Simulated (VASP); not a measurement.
# CsGeCl3: X-ray absorption with a core hole

Wanted: the near-edge structure of CsGeCl3. The cell has space group R3m, a computed entry that need not be the common form of this compound. The start is a computed cell from the Materials Project.

Calculated with VASP 6.6.1; LDA; plane waves and PAW (Ge_d, Cs_sv, Ge_d, Cl), in the first sound run; inputs show where later runs differ.

### 1. Starting point

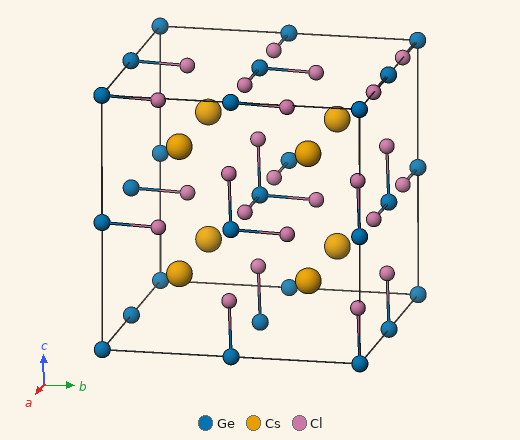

The cell as given, slightly off an axis (germanium blue, caesium orange, chlorine pink). Bonds to atoms that aren't drawn are left out. Some periodic images of atoms are drawn too.

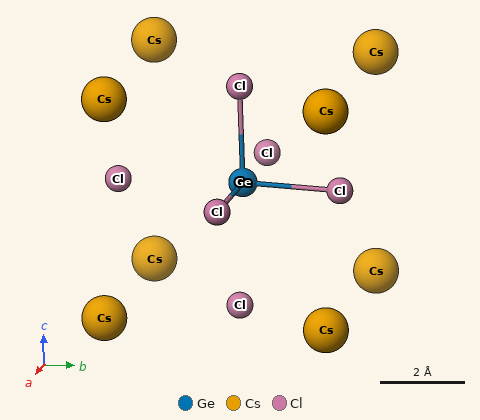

The atoms within 5 Å of the centre.

### 2. Supercell without a hole

The cell without a hole gives, with ICORELEVEL = 1, the Kohn-Sham core levels of the initial state. It is a supercell, which puts a hole 10.9 Å from its nearest image.

Contents of INCAR:

```
SYSTEM = CsGeCl3
PREC = Accurate
ENCUT = 400
EDIFF = 1E-05
NELM = 100
ISMEAR = 0
SIGMA = 0.05
LREAL = Auto
ALGO = Fast
GGA = CA
LWAVE = .FALSE.
LCHARG = .FALSE.
NCORE = 8
ICORELEVEL = 1
```

Contents of POSCAR:

```
CsGeCl3
1.0
    7.6936327814      4.4419209574      6.3566010672
   -7.6936327814      4.4419209574      6.3566010672
    0.0000000000     -8.8838419148      6.3566010672
Ge Cs Ge Cl
1 8 7 24
Direct
    0.2577665750      0.2577665750      0.2577665750
    0.4992016750      0.4992016750      0.4992016750
    0.4992016750      0.4992016750      0.9992016750
    0.4992016750      0.9992016750      0.4992016750
    0.4992016750      0.9992016750      0.9992016750
    0.9992016750      0.4992016750      0.4992016750
    0.9992016750      0.4992016750      0.9992016750
    0.9992016750      0.9992016750      0.4992016750
    0.9992016750      0.9992016750      0.9992016750
    0.2577665750      0.2577665750      0.7577665750
    0.2577665750      0.7577665750      0.2577665750
    0.2577665750      0.7577665750      0.7577665750
    0.7577665750      0.2577665750      0.2577665750
    0.7577665750      0.2577665750      0.7577665750
    0.7577665750      0.7577665750      0.2577665750
    0.7577665750      0.7577665750      0.7577665750
    0.2483563350      0.2483563350      0.4743190850
    0.2483563350      0.2483563350      0.9743190850
    0.2483563350      0.7483563350      0.4743190850
    0.2483563350      0.7483563350      0.9743190850
    0.7483563350      0.2483563350      0.4743190850
    0.7483563350      0.2483563350      0.9743190850
    0.7483563350      0.7483563350      0.4743190850
    0.7483563350      0.7483563350      0.9743190850
    0.2483563350      0.4743190850      0.2483563350
    0.2483563350      0.4743190850      0.7483563350
    0.2483563350      0.9743190850      0.2483563350
    0.2483563350      0.9743190850      0.7483563350
    0.7483563350      0.4743190850      0.2483563350
    0.7483563350      0.4743190850      0.7483563350
    0.7483563350      0.9743190850      0.2483563350
    0.7483563350      0.9743190850      0.7483563350
    0.4743190850      0.2483563350      0.2483563350
    0.4743190850      0.2483563350      0.7483563350
    0.4743190850      0.7483563350      0.2483563350
    0.4743190850      0.7483563350      0.7483563350
    0.9743190850      0.2483563350      0.2483563350
    0.9743190850      0.2483563350      0.7483563350
    0.9743190850      0.7483563350      0.2483563350
    0.9743190850      0.7483563350      0.7483563350
```

Contents of KPOINTS:

```
Automatic mesh
0
Gamma
2 2 2
0 0 0
```

Potentials, in the order of the species: Ge_d, Cs_sv, Ge_d and Cl (PBE family, release 64).

Run with:

```console
> mpirun -np 8 vasp_std
```

Log:

```text
[banner, memory and clock lines left out]
running    8 mpi-ranks, on    1 nodes
 distrk:  each k-point on    8 cores,    1 groups
 distr:  one band on    8 cores,    1 groups

 POSCAR found type information on POSCAR GeCsGeCl
 POSCAR found :  4 types and      40 ions
|                                                                             |
|           W    W    AA    RRRRR   N    N  II  N    N   GGGG   !!!           |
|           W    W   A  A   R    R  NN   N  II  NN   N  G    G  !!!           |
|           W    W  A    A  R    R  N N  N  II  N N  N  G       !!!           |
|           W WW W  AAAAAA  RRRRR   N  N N  II  N  N N  G  GGG   !            |
|           WW  WW  A    A  R   R   N   NN  II  N   NN  G    G                |
|           W    W  A    A  R    R  N    N  II  N    N   GGGG   !!!           |
|                                                                             |
|     For optimal performance we recommend to set                             |
|       NCORE = 2 up to number-of-cores-per-socket                            |
|     NCORE specifies how many cores store one orbital (NPAR=cpu/NCORE).      |
|     This setting can greatly improve the performance of VASP for DFT.       |
|     The default, NCORE=1 might be grossly inefficient on modern             |
|     multi-core architectures or massively parallel machines. Do your        |
|     Unfortunately you need to use the default for GW and RPA                |
|     calculations (for HF NCORE is supported but not extensively tested      |
|     yet).                                                                   |
|                                                                             |

|                                                                             |
|               ----> ADVICE to this user running VASP <----                  |
|                                                                             |
|     You enforced a specific xc type in the INCAR file but a different       |
|     [... a line on the potential file left out ...]
|     I HOPE YOU KNOW WHAT YOU ARE DOING!                                     |
|                                                                             |

 LDA part: xc-table for (Slater(with rela. corr.)+CA(PZ))
 , standard interpolation
 POSCAR, INCAR and KPOINTS ok, starting setup
 FFT: planning ... GRIDC
 FFT: planning ... GRID_SOFT
 FFT: planning ... GRID
 WAVECAR not read
 entering main loop
       N       E                     dE             d eps       ncg     rms          rms(c)
DAV:   1     0.519718486092E+04    0.51972E+04   -0.10692E+05  1776   0.194E+03
DAV:   2     0.941096411021E+03   -0.42561E+04   -0.41178E+04  1872   0.537E+02
DAV:   3    -0.556533017624E+02   -0.99675E+03   -0.95977E+03  2012   0.217E+02
DAV:   4    -0.156466760711E+03   -0.10081E+03   -0.99300E+02  1984   0.803E+01
DAV:   5    -0.161714218867E+03   -0.52475E+01   -0.52176E+01  2144   0.168E+01    0.198E+01
RMM:   6    -0.158256757514E+03    0.34575E+01   -0.69697E+00  2412   0.551E+00    0.119E+01
RMM:   7    -0.158200494979E+03    0.56263E-01   -0.79059E+00  2434   0.402E+00    0.368E+00
RMM:   8    -0.158125275750E+03    0.75219E-01   -0.21509E+00  2405   0.359E+00    0.140E+00
RMM:   9    -0.158020357904E+03    0.10492E+00   -0.30632E-01  2483   0.143E+00    0.339E-01
RMM:  10    -0.158030317196E+03   -0.99593E-02   -0.10301E-01  2917   0.558E-01    0.296E-01
RMM:  11    -0.158030332069E+03   -0.14873E-04   -0.61344E-03  2608   0.175E-01    0.271E-01
RMM:  12    -0.158029836156E+03    0.49591E-03   -0.34598E-03  2307   0.125E-01    0.663E-02
RMM:  13    -0.158030055290E+03   -0.21913E-03   -0.14206E-03  2700   0.723E-02    0.681E-02
RMM:  14    -0.158029970353E+03    0.84936E-04   -0.99073E-05  2280   0.254E-02    0.460E-02
RMM:  15    -0.158029924614E+03    0.45739E-04   -0.62745E-04  2289   0.362E-02    0.274E-02
WARNING in EDDRMM: call to ZHEGV failed, returncode =   8  4    182
RMM:  16    -0.158029911445E+03    0.13169E-04   -0.46622E-05  1967   0.160E-02    0.147E-02
RMM:  17    -0.158029912586E+03   -0.11406E-05   -0.16448E-05  1286   0.856E-03
   1 F= -.15802991E+03 E0= -.15802991E+03  d E =-.326278E-15
```

Run time: 82 s. Hardware: 8 MPI ranks of Intel Xeon Platinum 8559C (Emerald Rapids), shared host; peak memory 1.9 GiB; 11 min of CPU time.

Lines that name or quote the potential files are left out of all logs, and their timing lines are given in words.

From OUTCAR (step 2):

```text
ion  position               nearest neighbor table
   1  0.258  0.258  0.258-  25 2.37  33 2.37  17 2.37
   2  0.499  0.499  0.499-
   3  0.499  0.499  0.999-
   4  0.499  0.999  0.499-
   5  0.499  0.999  0.999-
   6  0.999  0.499  0.499-
   7  0.999  0.499  0.999-
   8  0.999  0.999  0.499-
   9  0.999  0.999  0.999-
  10  0.258  0.258  0.758-  26 2.37  34 2.37  18 2.37
  11  0.258  0.758  0.258-  27 2.37  35 2.37  19 2.37
  12  0.258  0.758  0.758-  28 2.37  36 2.37  20 2.37
  13  0.758  0.258  0.258-  29 2.37  37 2.37  21 2.37
  14  0.758  0.258  0.758-  30 2.37  38 2.37  22 2.37
  15  0.758  0.758  0.258-  31 2.37  39 2.37  23 2.37
  16  0.758  0.758  0.758-  32 2.37  40 2.37  24 2.37
  17  0.248  0.248  0.474-   1 2.37
  18  0.248  0.248  0.974-  10 2.37
  19  0.248  0.748  0.474-  11 2.37
  20  0.248  0.748  0.974-  12 2.37
  21  0.748  0.248  0.474-  13 2.37
  22  0.748  0.248  0.974-  14 2.37
  23  0.748  0.748  0.474-  15 2.37
  24  0.748  0.748  0.974-  16 2.37
  25  0.248  0.474  0.248-   1 2.37
  26  0.248  0.474  0.748-  10 2.37
  27  0.248  0.974  0.248-  11 2.37
  28  0.248  0.974  0.748-  12 2.37
  29  0.748  0.474  0.248-  13 2.37
  30  0.748  0.474  0.748-  14 2.37
  31  0.748  0.974  0.248-  15 2.37
  32  0.748  0.974  0.748-  16 2.37
  33  0.474  0.248  0.248-   1 2.37
  34  0.474  0.248  0.748-  10 2.37
  35  0.474  0.748  0.248-  11 2.37
  36  0.474  0.748  0.748-  12 2.37
  37  0.974  0.248  0.248-  13 2.37
  38  0.974  0.248  0.748-  14 2.37
  39  0.974  0.748  0.248-  15 2.37
  40  0.974  0.748  0.748-  16 2.37

  LATTYP: Found a trigonal (rhomboedric) cell.
 ALAT       =    10.9237825086
 COS(alpha) =     0.0079197291

 Subroutine GETGRP returns: Found  6 space group operations
 (whereof  6 operations were pure point group operations)

The static configuration has the point symmetry C_3v.

 Found      4 irreducible k-points:

   k-points           NKPTS =      4   k-points in BZ     NKDIM =      4   number of bands    NBANDS=    211

   dimension x,y,z NGX =    72 NGY =   72 NGZ =   72
   dimension x,y,z NGXF=   144 NGYF=  144 NGZF=  144

   ENCUT  =  400.0 eV  29.40 Ry    5.42 a.u.  17.81 17.81 17.81*2*pi/ulx,y,z

   NELECT =     352.0000    total number of electrons

 k-points in reciprocal lattice and weights: Automatic mesh
   0.00000000  0.00000000  0.00000000       0.125
   0.50000000 -0.00000000 -0.00000000       0.375
   0.50000000  0.50000000 -0.00000000       0.375
   0.50000000  0.50000000  0.50000000       0.125

 the core state eigenenergies are
   1-  1s -10953.8151  2s  -1365.5223  2p  -1192.4031  3s   -162.3068  3p   -109.4348

   2-  1s -35783.4164  2s  -5606.8081  2p  -5028.2023  3s  -1160.2123  3p   -974.1132
       3d   -701.2140  4s   -213.3365  4p   -153.8576  4d    -67.3334
   3-  1s -35783.4164  2s  -5606.8080  2p  -5028.2023  3s  -1160.2123  3p   -974.1132
       3d   -701.2140  4s   -213.3365  4p   -153.8576  4d    -67.3334
   4-  1s -35783.4164  2s  -5606.8080  2p  -5028.2023  3s  -1160.2123  3p   -974.1132
       3d   -701.2140  4s   -213.3365  4p   -153.8576  4d    -67.3334
   5-  1s -35783.4164  2s  -5606.8081  2p  -5028.2023  3s  -1160.2123  3p   -974.1132
       3d   -701.2140  4s   -213.3365  4p   -153.8576  4d    -67.3334
   6-  1s -35783.4164  2s  -5606.8080  2p  -5028.2023  3s  -1160.2123  3p   -974.1132
       3d   -701.2140  4s   -213.3365  4p   -153.8576  4d    -67.3334
   7-  1s -35783.4164  2s  -5606.8081  2p  -5028.2023  3s  -1160.2123  3p   -974.1132
       3d   -701.2140  4s   -213.3365  4p   -153.8576  4d    -67.3334
   8-  1s -35783.4164  2s  -5606.8081  2p  -5028.2023  3s  -1160.2123  3p   -974.1132
       3d   -701.2140  4s   -213.3365  4p   -153.8576  4d    -67.3334
   9-  1s -35783.4164  2s  -5606.8081  2p  -5028.2024  3s  -1160.2123  3p   -974.1132
       3d   -701.2140  4s   -213.3365  4p   -153.8576  4d    -67.3334
  10-  1s -10953.8151  2s  -1365.5223  2p  -1192.4031  3s   -162.3068  3p   -109.4348

  11-  1s -10953.8151  2s  -1365.5223  2p  -1192.4031  3s   -162.3068  3p   -109.4348

  12-  1s -10953.8151  2s  -1365.5223  2p  -1192.4031  3s   -162.3068  3p   -109.4348

  13-  1s -10953.8151  2s  -1365.5223  2p  -1192.4031  3s   -162.3068  3p   -109.4348

  14-  1s -10953.8151  2s  -1365.5223  2p  -1192.4031  3s   -162.3068  3p   -109.4348

  15-  1s -10953.8151  2s  -1365.5223  2p  -1192.4031  3s   -162.3068  3p   -109.4348

  16-  1s -10953.8151  2s  -1365.5223  2p  -1192.4031  3s   -162.3068  3p   -109.4348

  17-  1s  -2743.0887  2s   -244.7859  2p   -183.6931
  18-  1s  -2743.0888  2s   -244.7859  2p   -183.6932
  19-  1s  -2743.0888  2s   -244.7859  2p   -183.6932
  20-  1s  -2743.0887  2s   -244.7859  2p   -183.6931
  21-  1s  -2743.0888  2s   -244.7859  2p   -183.6932
  22-  1s  -2743.0887  2s   -244.7859  2p   -183.6931
  23-  1s  -2743.0887  2s   -244.7859  2p   -183.6931
  24-  1s  -2743.0887  2s   -244.7859  2p   -183.6931
  25-  1s  -2743.0887  2s   -244.7859  2p   -183.6931
  26-  1s  -2743.0888  2s   -244.7859  2p   -183.6932
  27-  1s  -2743.0888  2s   -244.7859  2p   -183.6932
  28-  1s  -2743.0887  2s   -244.7859  2p   -183.6931
  29-  1s  -2743.0888  2s   -244.7859  2p   -183.6932
  30-  1s  -2743.0887  2s   -244.7859  2p   -183.6931
  31-  1s  -2743.0887  2s   -244.7859  2p   -183.6931
  32-  1s  -2743.0887  2s   -244.7859  2p   -183.6931
  33-  1s  -2743.0887  2s   -244.7859  2p   -183.6931
  34-  1s  -2743.0888  2s   -244.7859  2p   -183.6932
  35-  1s  -2743.0888  2s   -244.7859  2p   -183.6932
  36-  1s  -2743.0887  2s   -244.7859  2p   -183.6931
  37-  1s  -2743.0888  2s   -244.7859  2p   -183.6932
  38-  1s  -2743.0887  2s   -244.7859  2p   -183.6931
  39-  1s  -2743.0887  2s   -244.7859  2p   -183.6931
  40-  1s  -2743.0887  2s   -244.7859  2p   -183.6931

 E-fermi :   1.4800

 k-point     1 :       0.0000    0.0000    0.0000
  band No.  band energies     occupation
    ...
    172      -0.3832      2.00000
    173       0.4554      2.00000
    174       0.4554      2.00000
    175       0.4554      2.00000
    176       1.2060      2.00000
    177       3.1565      0.00000
    178       3.1565      0.00000
    179       3.1719      0.00000
    180       3.5397      0.00000
    181       3.5397      0.00000
    ...

 k-point     2 :       0.5000   -0.0000   -0.0000
  band No.  band energies     occupation
    ...
    172      -0.0810      2.00000
    173      -0.0810      2.00000
    174      -0.0810      2.00000
    175       0.6832      2.00000
    176       0.6832      2.00000
    177       3.3471      0.00000
    178       3.3472      0.00000
    179       3.3977      0.00000
    180       3.3977      0.00000
    181       3.7842      0.00000
    ...

 k-point     3 :       0.5000    0.5000   -0.0000
  band No.  band energies     occupation
    ...
    172      -0.5755      2.00000
    173       0.1401      2.00000
    174       0.1401      2.00000
    175       0.1747      2.00000
    176       0.1747      2.00000
    177       3.5710      0.00000
    178       3.5710      0.00000
    179       3.5747      0.00000
    180       3.5747      0.00000
    181       4.6939      0.00000
    ...

  Total      -15.2414813    -15.2414813    -15.2768772      0.0000000      0.0000000      0.0000000
  in kB      -18.7352405    -18.7352405    -18.7787502      0.0000000      0.0000000      0.0000000
  external PRESSURE =     -18.7497438 kB  Pullay stress =       0.0000000 kB

  energy-cutoff  :      400.00
  volume of cell :     1303.40
      direct lattice vectors                 reciprocal lattice vectors
     7.693632781  4.441920957  6.356601067     0.064988805  0.037521304  0.052438926
    -7.693632781  4.441920957  6.356601067    -0.064988805  0.037521304  0.052438926
     0.000000000 -8.883841915  6.356601067     0.000000000 -0.075042608  0.052438926

 POSITION                                       TOTAL-FORCE (eV/Angst)
 -----------------------------------------------------------------------------------
      0.00000      0.00000      4.91556         0.000000      0.000000     -0.108869
      0.00000      0.00000      9.51968         0.000000      0.000000     -0.007643
      0.00000     -4.44192     12.69798         0.000000      0.000002     -0.007643
     -3.84682      2.22096     12.69798         0.000002     -0.000001     -0.007643
     -3.84682     -2.22096     15.87628         0.000005      0.000003     -0.007655
      3.84682      2.22096     12.69798        -0.000002     -0.000001     -0.007643
      3.84682     -2.22096     15.87628        -0.000005      0.000003     -0.007655
      0.00000      4.44192     15.87628         0.000000     -0.000006     -0.007655
      0.00000      0.00000     19.05458         0.000000      0.000000     -0.007651
      0.00000     -4.44192      8.09386         0.000000     -0.000011     -0.108973
     -3.84682      2.22096      8.09386        -0.000009      0.000005     -0.108973
     -3.84682     -2.22096     11.27216         0.000019      0.000011     -0.108895
      3.84682      2.22096      8.09386         0.000009      0.000005     -0.108973
      3.84682     -2.22096     11.27216        -0.000019      0.000011     -0.108895
      0.00000      4.44192     11.27216         0.000000     -0.000022     -0.108895
      0.00000      0.00000     14.45046         0.000000      0.000000     -0.108906
      0.00000     -2.00742      6.17246         0.000000     -0.034281      0.038864
      0.00000     -6.44934      9.35076         0.000000     -0.034279      0.038858
     -3.84682      0.21354      9.35076         0.000009     -0.034284      0.038863
     -3.84682     -4.22838     12.52906         0.000010     -0.034297      0.038851
      3.84682      0.21354      9.35076        -0.000009     -0.034284      0.038863
      3.84682     -4.22838     12.52906        -0.000010     -0.034297      0.038851
      0.00000      2.43450     12.52906         0.000000     -0.034262      0.038860
      0.00000     -2.00742     15.70736         0.000000     -0.034285      0.038844
     -1.73847      1.00371      6.17246        -0.029688      0.017140      0.038864
     -1.73847     -3.43821      9.35076        -0.029686      0.017150      0.038863
     -5.58529      3.22467      9.35076        -0.029687      0.017140      0.038858
     -5.58529     -1.21725     12.52906        -0.029697      0.017158      0.038851
      2.10834      3.22467      9.35076        -0.029695      0.017134      0.038863
      2.10834     -1.21725     12.52906        -0.029671      0.017131      0.038860
     -1.73847      5.44563     12.52906        -0.029708      0.017140      0.038851
     -1.73847      1.00371     15.70736        -0.029691      0.017142      0.038844
      1.73847      1.00371      6.17246         0.029688      0.017140      0.038864
      1.73847     -3.43821      9.35076         0.029686      0.017150      0.038863
     -2.10834      3.22467      9.35076         0.029695      0.017134      0.038863
     -2.10834     -1.21725     12.52906         0.029671      0.017131      0.038860
      5.58529      3.22467      9.35076         0.029687      0.017140      0.038858
      5.58529     -1.21725     12.52906         0.029697      0.017158      0.038851
      1.73847      5.44563     12.52906         0.029708      0.017140      0.038851
      1.73847      1.00371     15.70736         0.029691      0.017142      0.038844
 -----------------------------------------------------------------------------------
    total drift:                               -0.000000     -0.000230     -0.020324

  FREE ENERGIE OF THE ION-ELECTRON SYSTEM (eV)
  ---------------------------------------------------
  free  energy   TOTEN  =      -158.0299125858 eV

  energy  without entropy=     -158.0299125858  energy(sigma->0) =     -158.02991259

[... 1 further part left out ...]
```

These are scalar-relativistic Kohn-Sham levels of the ground state, with no core hole, so they are not binding energies. The PAW data sets were made with PBE, though LDA sets exist; this is a small mismatch.

This step gave:

```
free energy (TOTEN) : -158.0299 eV
Fermi energy        : 1.48 eV
pressure            : -1.875 GPa
```

The two shallowest core shells, for the first atom of each element alone. Core levels, by row:

```
atom  shell  level below the valence-band top (eV)
 Ge1     3s                                  163.5
 Ge1     3p                                  110.6
 Cs2     4p                                  155.1
 Cs2     4d                                  68.54
Cl17     2s                                    246
Cl17     2p                                  184.9
```

[end of part 1 of 3]

[Lines on the potential files, build, host, timing and source positions are cut from VASP's logs without a mark.]

[Logs are printed without paths, hosts, clocks, repeated set-up lines and the standing remarks that a program may print on its own settings, such as how far it seeks lower states.]

[Hosts, paths, dates, database ids (printed as entryN), source tags and the programs' standing remarks are cut or masked in the printed files.]
